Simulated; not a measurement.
Single-point calculation, with input and output: GaP (part 1 of 2)

GaP (slab, 6 atoms in the cell), computed with DFT PBEsol, scalar-relativistic, plane waves, PAW, spin-polarised.

The structure derives from an entry of the Crystallography Open Database. It belongs to a series of runs on one base structure; here: the slab alone at its places under the adsorbate. Figures and captions count atoms from 1; the log counts them from 0 in places.

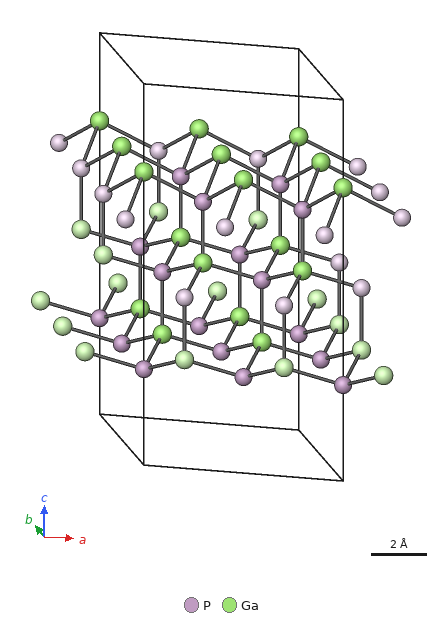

Figure 1. The structure as given in the input (ball-and-stick view of the 2 × 2 repeat of the cell, with the vacuum cut short, seen slightly off an axis; neighbours outside the cell are drawn fainter). Near neighbours in the crystal (not all of them lie inside the picture): P has 3 Ga at 2.36 Å; Ga has 4 P at 2.32 to 2.36 Å; P has 4 Ga at 2.32 to 2.56 Å; Ga has 3 P at 2.56 Å.

**The input**
```yaml
crystal:
  lattice:
    - [3.85408551, 0.0, 0.0]
    - [-1.92704276, 3.33773596, 0.0]
    - [0.0, 0.0, 28.0404071171]
  atoms:
    - { symbol: P, position: [0.0, 0.0, 0.3566282029], spin: -0.14 }
    - { symbol: Ga, position: [0.3333333338, 0.6666666667, 0.3846845691] }
    - { symbol: P, position: [0.3333333338, 0.6666666667, 0.4688536676] }
    - { symbol: Ga, position: [0.6666666671, 0.3333333338, 0.4966967918] }
    - { symbol: P, position: [0.6666666671, 0.3333333338, 0.5794447773], spin: -0.11 }
    - { symbol: Ga, position: [0.0, 0.0, 0.6245010414] }
basis:
  ecutwfc: 420.0
  fft_grid_basis: typed
kpoints:
  mp_grid: { grid: [9, 9, 1] }
hamiltonian:
  xc: pbesol
  pseudopotentials: { kind: paw }
scf:
  occupations: { method: gaussian, width: 0.05 }
output:
  forces: true
  eigenvalues: true
  populations: true
  write_density: true
  volumetric_format: npy
efield:
  axis: 3
  dipole_correction: true
  ramp_width: 0.04
magnetization:
  spin_polarized: true
```

Run on 2 threads of AMD EPYC (Zen 5), 32 GiB of memory available, shared host.

Command:
```bash
dft run input.yaml --threads 2 --pin off --max-ram 4423MiB --backend cpu --events-out ev --progress --plain --runs-dir out
```

**Log**
```
Engine: dft, x86_64-unknown-linux-gnu
Pseudopotentials: kind: paw
Pseudopotential: P, paw, valence charge 5, recommended cutoff 420 eV (normal), P.paw
Pseudopotential: Ga, paw, valence charge 13, recommended cutoff 420 eV (normal), Ga.paw
Functional definition: PBEsol
  exchange = pbesol_x
  correlation = pbesol_c
Crystal: 6 atoms, lattice volume = 360.710 Å³
Basis set: ecut = 420 eV, 7065 PW (Γ), exchange–correlation on 54×54×384 points (8 copies of the dense FFT grid, shifted against one another)
Bands: 34, of which v1, the nominal top of the filled ones, is band 27 counted from 1 (26 counted from 0)
Symmetry: 6 space group operations
k-points: 12 of 81 (time reversal used)
Non-local potential: P, projectors of the file, l = 0: 2, l = 1: 2, l = 2: 2
Non-local potential: Ga, projectors of the file, l = 0: 2, l = 1: 2, l = 2: 3, l = 3: 1
PAW form: soft (Blöchl's): semilocal exchange-correlation on the pseudo side does not see the compensation charge
PAW frozen core: P, regenerated for the run's functional, and the local potential with it (the file was generated under x = pbe(κ = 0.804, μ = 0.2195149727645171), c = pbe(β = 0.06672455060314922))
PAW frozen core: Ga, regenerated for the run's functional, and the local potential with it (the file was generated under x = pbe(κ = 0.804, μ = 0.2195149727645171), c = pbe(β = 0.06672455060314922))
PAW one-centre angular grid: P, 110 points (default); XC on 64 Gauss nodes
PAW one-centre angular grid: Ga, 590 points (default); XC on 64 Gauss nodes
Initial density: superposition of atomic densities (neutral atoms: chi_scale 0, normalization atom)
Starting moments: Σ|m| = 0.25 μB on 2 of 6 sites
Initial wavefunctions: pseudopotential atomic-orbital guess
Functional: x = pbesol(κ = 0.804, μ = 0.12345679012345678), c = pbesol(β = 0.046)
```

The PBEsol single point behind this (6 atoms in its input) needed 9.7 s of wall time on 2 threads of AMD EPYC 9R45 (Zen 5). The machine was shared, so the time is rough. The program was a development build.
